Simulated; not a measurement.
# GaO2+ (singlet): correlated methods under varied settings

Aim: run GaO2+ (singlet) at one geometry under a spread of methods and options, and see what each costs and gives.

Method: the settings change from run to run; program: unnamed code, Gaussian basis.

30 further runs of the same task are left out: 9 for a known fault of the program, 6 that didn't finish, 15 set aside as unsound or not needed. Runs told in other sessions of the task aren't counted.

## (1) What is computed

The geometry is a PBE0/def2-TZVP stationary point (not a proven minimum) of the parent state, kept for this charge and spin. No spin-orbit coupling is included. The filled d shell of Ga may be among the frozen orbitals whatever the setting's name suggests.

3 atoms, charge 1, spin multiplicity 1.

Atoms are counted from 1 here; the program's logs count them from 0.

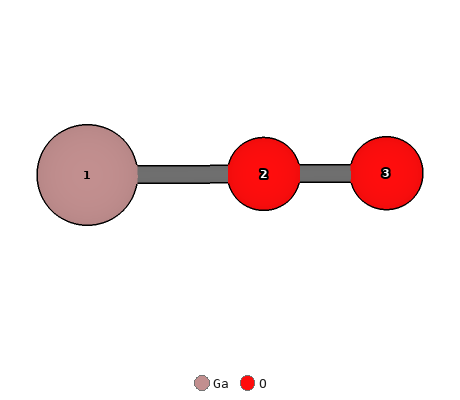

The structure; gallium pink, oxygen red; atoms are numbered from 1 in the order of the file.

## (2) BCCD on RHF/cc-pVDZ

File in.yaml:

```yaml
crystal:
  periodic: [false, false, false]
  atoms:
    - {symbol: Ga, position_ang: [0.000000, 0.000000, 1.669000]}
    - {symbol: O, position_ang: [0.000000, 0.000000, -0.188300]}
    - {symbol: O, position_ang: [0.000000, 0.000000, -1.480700]}
basis:
  gaussian: {orbitals: cc-pVDZ}
total_charge: 1
magnetization: {spin_polarized: false}
correlation: {method: bccd, electrons: outside_noble_gas}
```

The run is started by

```bash
$ dft run in.yaml --threads 1 --pin off --events-out ev --progress --plain --max-ram 2393MiB
```

The program printed:

```text
Functional definition: HF
  name "HF"
  cite "Fock, Z. Phys. 61, 126 (1930) doi:10.1007/BF01340294"
  parent pbe
  exchange = exact_x
  correlation = 0
584 factors; integrals over basis functions are off by at most 1.0e-3 eV
mean field evaluation 1: about -56369.7720 eV, gradient 7.5e1 eV
mean field evaluation 2: about -56370.1229 eV, gradient 7.4e1 eV
mean field evaluation 4: about -56386.6480 eV, gradient 5.4e1 eV
mean field evaluation 8: about -56394.5068 eV, gradient 5.1e-1 eV
mean field evaluation 16: about -56394.5463 eV, gradient 6.7e-7 eV
mean field evaluation 32: about -56386.1751 eV, gradient 3.4e-1 eV
mean field evaluation 64: about -56380.5343 eV, gradient 2.2e1 eV
mean field evaluation 96: about -56391.3688 eV, gradient 3.0e1 eV
mean field evaluation 128: about -56394.5437 eV, gradient 8.5e-1 eV
mean field evaluation 160: about -56382.1648 eV, gradient 4.5e-2 eV
mean field evaluation 192: about -56384.8145 eV, gradient 8.4e0 eV
mean field evaluation 224: about -56376.3096 eV, gradient 5.8e-2 eV
mean field evaluation 256: about -56378.2535 eV, gradient 5.6e-1 eV
mean field evaluation 288: about -56369.4765 eV, gradient 2.9e-3 eV
mean field -56394.54634878 eV, -2072.4613527210 hartree, gradient 5.7e-6 eV, S^2 0.000000; 5 other end points of the search recorded, 0 dependent functions left out; unrestricted orbitals would lower it
mean field evaluation 320: about -56394.5463 eV, gradient 1.5e-2 eV
determinant -56394.54634878 eV, -2072.4613527210 hartree, with singles and doubles -56406.46040947 eV, -2072.8991863761 hartree
determinant -56386.47060862 eV, -2072.1645747444 hartree, with singles and doubles -56399.25092924 eV, -2072.6342428642 hartree
mean field evaluation 352: about -56394.5428 eV, gradient 6.3e-1 eV
mean field evaluation 384: about -56393.0458 eV, gradient 1.9e1 eV
mean field evaluation 416: about -56394.5463 eV, gradient 8.6e-4 eV
mean field evaluation 448: about -56393.7758 eV, gradient 2.0e1 eV
mean field evaluation 480: about -56391.3230 eV, gradient 4.7e0 eV
mean field evaluation 512: about -56395.6750 eV, gradient 8.3e-1 eV
unrestricted determinant -56396.41839201 eV, -2072.5301490409 hartree, S^2 1.0175
16 core orbitals not correlated, not the lowest: weight in the atoms' cores, before any rotation towards them, 0.687 or more for the frozen orbitals, at most 0.304 for the correlated occupied ones
reference -56394.54634878 eV, -2072.4613527210 hartree; 7, 7 occupied and 32, 32 virtual orbitals, 584 factors
second order -11.64179554 eV of doubles, -0.00000000 eV of singles
cycle   1  -11.81483325 eV  change    9.9e-2 eV  update   4.0e-2
cycle   2  -11.85908287 eV  change   -4.4e-2 eV  update   2.9e-2
cycle   3  -11.87800828 eV  change   -1.9e-2 eV  update   4.2e-3
cycle   4  -11.87165361 eV  change    6.4e-3 eV  update   2.3e-3
cycle   5  -11.87723636 eV  change   -5.6e-3 eV  update   1.8e-3
cycle   6  -11.87879454 eV  change   -1.6e-3 eV  update   1.0e-3
cycle   7  -11.87829812 eV  change    5.0e-4 eV  update   3.9e-4
cycle   8  -11.87815292 eV  change    1.5e-4 eV  update   1.5e-4
cycle   9  -11.87802772 eV  change    1.3e-4 eV  update   5.3e-5
cycle  10  -11.87799729 eV  change    3.0e-5 eV  update   2.5e-5
cycle  11  -11.87796238 eV  change    3.5e-5 eV  update   1.1e-5
cycle  12  -11.87797349 eV  change   -1.1e-5 eV  update   3.8e-6
WARN: the results are in doubt because among natural orbitals full CI differs from the method by -0.106 eV
Total energy: -56406.42432226 eV, -2072.8978601955 hartree
In doubt: among natural orbitals full CI differs from the method by -0.106 eV
```

Wall time 9.5 s (1 thread of Arm Neoverse V2, shared host).

From the report: correlation -11.8780 eV; largest double amplitude 0.19. The program marks this result as in doubt; its last lines say why.

## (3) CCSDT on RHF/cc-pVDZ

Edit in.yaml of step 2 so:

```diff
@@ -10,2 +10,2 @@
 magnetization: {spin_polarized: false}
-correlation: {method: bccd, electrons: outside_noble_gas}
+correlation: {method: ccsdt, electrons: outside_noble_gas}
```

The command is unchanged.

The program printed:

```text
Functional definition: HF
  name "HF"
  cite "Fock, Z. Phys. 61, 126 (1930) doi:10.1007/BF01340294"
  parent pbe
  exchange = exact_x
  correlation = 0
983 factors; integrals over basis functions are off by at most 1.4e-7 eV
mean field evaluation 1: about -56369.7628 eV, gradient 7.5e1 eV
mean field evaluation 2: about -56370.1183 eV, gradient 7.4e1 eV
mean field evaluation 4: about -56386.6447 eV, gradient 5.4e1 eV
mean field evaluation 8: about -56394.5052 eV, gradient 5.1e-1 eV
mean field evaluation 16: about -56394.5466 eV, gradient 6.8e-7 eV
mean field evaluation 32: about -56386.1653 eV, gradient 3.4e-1 eV
mean field evaluation 64: about -56380.5309 eV, gradient 2.2e1 eV
mean field evaluation 96: about -56391.3656 eV, gradient 3.0e1 eV
mean field evaluation 128: about -56394.5440 eV, gradient 8.5e-1 eV
mean field evaluation 160: about -56382.1651 eV, gradient 4.5e-2 eV
mean field evaluation 192: about -56385.6407 eV, gradient 3.7e0 eV
mean field evaluation 224: about -56376.3098 eV, gradient 2.8e-3 eV
mean field evaluation 256: about -56378.2541 eV, gradient 1.1e-1 eV
mean field evaluation 288: about -56369.4767 eV, gradient 4.0e-4 eV
mean field -56394.54657461 eV, -2072.4613610205 hartree, gradient 5.8e-6 eV, S^2 0.000000; 5 other end points of the search recorded, 0 dependent functions left out; unrestricted orbitals would lower it
mean field evaluation 320: about -56394.5466 eV, gradient 1.6e-3 eV
determinant -56394.54657461 eV, -2072.4613610205 hartree, with singles and doubles -56406.46064452 eV, -2072.8991950138 hartree
determinant -56386.47089383 eV, -2072.1645852257 hartree, with singles and doubles -56399.25119993 eV, -2072.6342528118 hartree
mean field evaluation 352: about -56394.5484 eV, gradient 1.6e-1 eV
mean field evaluation 384: about -56395.5875 eV, gradient 1.3e0 eV
mean field evaluation 416: about -56396.1697 eV, gradient 1.8e0 eV
mean field evaluation 448: about -56390.3015 eV, gradient 1.9e1 eV
mean field evaluation 480: about -56391.6177 eV, gradient 6.8e0 eV
mean field evaluation 512: about -56396.4122 eV, gradient 4.0e-1 eV
unrestricted determinant -56396.41863800 eV, -2072.5301580810 hartree, S^2 1.0175
16 core orbitals not correlated, not the lowest: weight in the atoms' cores, before any rotation towards them, 0.687 or more for the frozen orbitals, at most 0.304 for the correlated occupied ones
reference -56394.54657461 eV, -2072.4613610205 hartree; 7, 7 occupied and 32, 32 virtual orbitals, 983 factors
second order -11.64182380 eV of doubles, -0.00000000 eV of singles
cycle   1  -11.01033859 eV  change    6.3e-1 eV  update   1.6e-1
cycle   2  -11.88936262 eV  change   -8.8e-1 eV  update   9.9e-2
cycle   3  -12.41476526 eV  change   -5.3e-1 eV  update   4.2e-2
cycle   4  -12.41177075 eV  change    3.0e-3 eV  update   1.9e-2
cycle   5  -12.41051262 eV  change    1.3e-3 eV  update   1.2e-2
cycle   6  -12.42314550 eV  change   -1.3e-2 eV  update   9.8e-3
cycle   7  -12.43834170 eV  change   -1.5e-2 eV  update   8.8e-3
cycle   8  -12.44596534 eV  change   -7.6e-3 eV  update   8.4e-3
cycle   9  -12.47595788 eV  change   -3.0e-2 eV  update   8.1e-3
cycle  10  -12.53585133 eV  change   -6.0e-2 eV  update   6.6e-3
cycle  11  -12.55225062 eV  change   -1.6e-2 eV  update   4.0e-3
cycle  12  -12.56015990 eV  change   -7.9e-3 eV  update   1.9e-3
cycle  13  -12.56543257 eV  change   -5.3e-3 eV  update   9.5e-4
cycle  14  -12.56466647 eV  change    7.7e-4 eV  update   4.6e-4
cycle  15  -12.56545521 eV  change   -7.9e-4 eV  update   2.4e-4
cycle  16  -12.56557451 eV  change   -1.2e-4 eV  update   1.3e-4
cycle  17  -12.56548273 eV  change    9.2e-5 eV  update   8.6e-5
cycle  18  -12.56555914 eV  change   -7.6e-5 eV  update   5.1e-5
cycle  19  -12.56564730 eV  change   -8.8e-5 eV  update   2.7e-5
cycle  20  -12.56564931 eV  change   -2.0e-6 eV  update   1.2e-5
cycle  21  -12.56563923 eV  change    1.0e-5 eV  update   5.8e-6
cycle  22  -12.56563177 eV  change    7.5e-6 eV  update   3.2e-6
cycle  23  -12.56562587 eV  change    5.9e-6 eV  update   2.1e-6
cycle  24  -12.56562039 eV  change    5.5e-6 eV  update   1.3e-6
cycle  25  -12.56562131 eV  change   -9.2e-7 eV  update   6.8e-7
cycle  26  -12.56562119 eV  change    1.2e-7 eV  update   5.0e-7
cycle  27  -12.56562133 eV  change   -1.4e-7 eV  update   3.5e-7
cycle  28  -12.56562119 eV  change    1.5e-7 eV  update   3.0e-7
cycle  29  -12.56562099 eV  change    1.9e-7 eV  update   2.8e-7
cycle  30  -12.56562040 eV  change    5.9e-7 eV  update   2.5e-7
cycle  31  -12.56561949 eV  change    9.1e-7 eV  update   2.6e-7
cycle  32  -12.56561987 eV  change   -3.9e-7 eV  update   1.6e-7
WARN: these amplitudes may be one of several solutions (largest doubles amplitude 0.54, level shift 0.00 eV)
Total energy: -56407.11219449 eV, -2072.9231390336 hartree
```

Wall time 21 s (1 thread of Arm Neoverse V2, shared host).

From the report: correlation -12.5656 eV; T1 0.027; largest double amplitude 0.54. The report flags that the cluster equations may have other roots.

## (4) MP2 on UHF/cc-pVDZ

Edit in.yaml of step 3 so:

```diff
@@ -9,3 +9,4 @@
 total_charge: 1
-magnetization: {spin_polarized: false}
-correlation: {method: ccsdt, electrons: outside_noble_gas}
+magnetization: {spin_polarized: true, initial_magnetization: 0}
+correlation: {method: mp2, electrons: valence}
+output: {forces: true}
```

Launched as before.

The program printed:

```text
Functional definition: HF
  name "HF"
  cite "Fock, Z. Phys. 61, 126 (1930) doi:10.1007/BF01340294"
  parent pbe
  exchange = exact_x
  correlation = 0
584 factors; integrals over basis functions are off by at most 1.0e-3 eV
mean field evaluation 1: about -56369.9888 eV, gradient 5.3e1 eV
mean field evaluation 2: about -56370.1017 eV, gradient 5.2e1 eV
mean field evaluation 4: about -56386.7378 eV, gradient 3.8e1 eV
mean field evaluation 8: about -56394.5274 eV, gradient 3.6e-1 eV
mean field evaluation 16: about -56394.5463 eV, gradient 1.9e-6 eV
mean field evaluation 32: about -56395.7033 eV, gradient 2.1e-1 eV
mean field evaluation 64: about -56395.3589 eV, gradient 3.6e0 eV
mean field evaluation 96: about -56386.4706 eV, gradient 1.3e-5 eV
mean field evaluation 128: about -56395.1753 eV, gradient 2.3e-1 eV
mean field evaluation 160: about -56392.4044 eV, gradient 1.5e1 eV
mean field evaluation 192: about -56396.2120 eV, gradient 2.0e0 eV
mean field evaluation 224: about -56393.7758 eV, gradient 2.0e1 eV
mean field evaluation 256: about -56391.3230 eV, gradient 4.7e0 eV
mean field evaluation 288: about -56395.6750 eV, gradient 8.3e-1 eV
mean field -56396.41839201 eV, -2072.5301490409 hartree, gradient 2.2e-6 eV, S^2 1.017514; 22 other end points of the search recorded, 0 dependent functions left out
11 core orbitals not correlated: weight in the atoms' cores, before any rotation towards them, 1.000 or more for the frozen orbitals, at most 0.000 for the correlated occupied ones
reference -56396.41839201 eV, -2072.5301490409 hartree; 12, 12 occupied and 32, 32 virtual orbitals, 584 factors
second order -9.96102071 eV of doubles, -0.00000000 eV of singles
the calculation of the forces begins
Total energy: -56406.37941272 eV, -2072.8962098004 hartree
Atom 0 at     0.000000     0.000000     1.669000 Å, force    -0.000000     0.000000     4.659272 eV/Å
Atom 1 at     0.000000     0.000000    -0.188300 Å, force    -0.000000    -0.000000   -15.339418 eV/Å
Atom 2 at     0.000000     0.000000    -1.480700 Å, force     0.000000     0.000000    10.680146 eV/Å
Dipole moment:     0.000000     0.000000    -0.288051 e Å
```

Wall time 11 s (1 thread of Arm Neoverse V2, shared host).

From the report: ⟨S²⟩ of the determinant 1.018 (pure singlet: 0.00). The determinant of MP2 (⟨S²⟩ 1.02) is far from a pure spin state, so its energy mixes those of several spin states; that is harmless only where they are near-degenerate.

## (5) HF/cc-pVDZ

Edit in.yaml of step 4 so:

```diff
@@ -10,3 +10,4 @@
 magnetization: {spin_polarized: true, initial_magnetization: 0}
-correlation: {method: mp2, electrons: valence}
-output: {forces: true}
+hamiltonian: {xc: hf}
+accuracy: high
+output: {forces: true, orbitals: {seedname: orbitals}}
```

Same command.

The program printed:

```text
Functional definition: HF
  name "HF"
  cite "Fock, Z. Phys. 61, 126 (1930) doi:10.1007/BF01340294"
  parent pbe
  exchange = exact_x
  correlation = 0
1048 factors; integrals over basis functions are off by at most 4.4e-9 eV
mean field evaluation 1: about -56369.9824 eV, gradient 5.3e1 eV
mean field evaluation 2: about -56370.0995 eV, gradient 5.2e1 eV
mean field evaluation 4: about -56386.7279 eV, gradient 3.8e1 eV
mean field evaluation 8: about -56394.5269 eV, gradient 3.6e-1 eV
mean field evaluation 16: about -56394.5466 eV, gradient 1.8e-8 eV
mean field evaluation 32: about -56395.6232 eV, gradient 2.9e0 eV
mean field evaluation 64: about -56395.7039 eV, gradient 7.2e-2 eV
mean field evaluation 96: about -56383.7448 eV, gradient 1.4e1 eV
mean field evaluation 128: about -56396.3920 eV, gradient 4.1e-1 eV
mean field evaluation 160: about -56389.7125 eV, gradient 1.5e1 eV
mean field evaluation 192: about -56395.3814 eV, gradient 3.1e0 eV
mean field evaluation 224: about -56387.1717 eV, gradient 1.7e1 eV
mean field evaluation 256: about -56390.7329 eV, gradient 1.5e0 eV
mean field evaluation 288: about -56389.2905 eV, gradient 9.7e0 eV
mean field evaluation 320: about -56394.5465 eV, gradient 3.7e-2 eV
mean field evaluation 352: about -56378.0492 eV, gradient 2.6e1 eV
mean field evaluation 384: about -56380.5353 eV, gradient 3.7e1 eV
mean field -56396.41863810 eV, -2072.5301580847 hartree, gradient 3.5e-8 eV, S^2 1.017514; 12 other end points of the search recorded, 0 dependent functions left out
the calculation of the forces begins
reference -56396.41863810 eV, -2072.5301580847 hartree; 23, 23 occupied and 32, 32 virtual orbitals, 1048 factors
Total energy: -56396.41863810 eV, -2072.5301580847 hartree
Atom 0 at     0.000000     0.000000     1.669000 Å, force     0.000000     0.000000     5.441882 eV/Å
Atom 1 at     0.000000     0.000000    -0.188300 Å, force    -0.000000    -0.000000    -9.703306 eV/Å
Atom 2 at     0.000000     0.000000    -1.480700 Å, force     0.000000     0.000000     4.261424 eV/Å
Dipole moment:    -0.000000     0.000000    -0.103229 e Å
```

Run time: 11 s. Hardware: 1 thread of Arm Neoverse V2, shared host.

From the report: ⟨S²⟩ of the determinant 1.018 (pure singlet: 0.00). The determinant of HF (⟨S²⟩ 1.02) is far from a pure spin state, so its energy mixes those of several spin states; that is harmless only where they are near-degenerate.

## (6) All runs side by side

 † marks a result that the program doubts.

| level | correlated | functions | energy (eV) | time |
| --- | --- | --- | --- | --- |
| BCCD on RHF/cc-pVDZ † | outside noble gas | 55 | -56406.4243 | 9.5 s |
| CCSDT on RHF/cc-pVDZ † | outside noble gas | 55 | -56407.1122 | 21 s |
| MP2 on UHF/cc-pVDZ | valence | 55 | -56406.3794 | 11 s |
| HF/cc-pVDZ |  | 55 | -56396.4186 | 11 s |

## (7) Outcome

| quantity | value |
| --- | --- |
| runs | 4 |
| quickest | BCCD on RHF/cc-pVDZ †, 9.5 s |
| slowest | CCSDT on RHF/cc-pVDZ †, 21 s |

In words: Total energies in different bases, with other cores or another treatment of relativity can't be set against each other. «valence» and «outside noble gas» are the program's key words; the logs give how many orbitals each freezes, and for Ga to Kr the 3d shell needn't follow the word's plain sense. CCSDT on RHF/cc-pVDZ † took 2 times as long as BCCD on RHF/cc-pVDZ †; the jobs differ in more than the method.
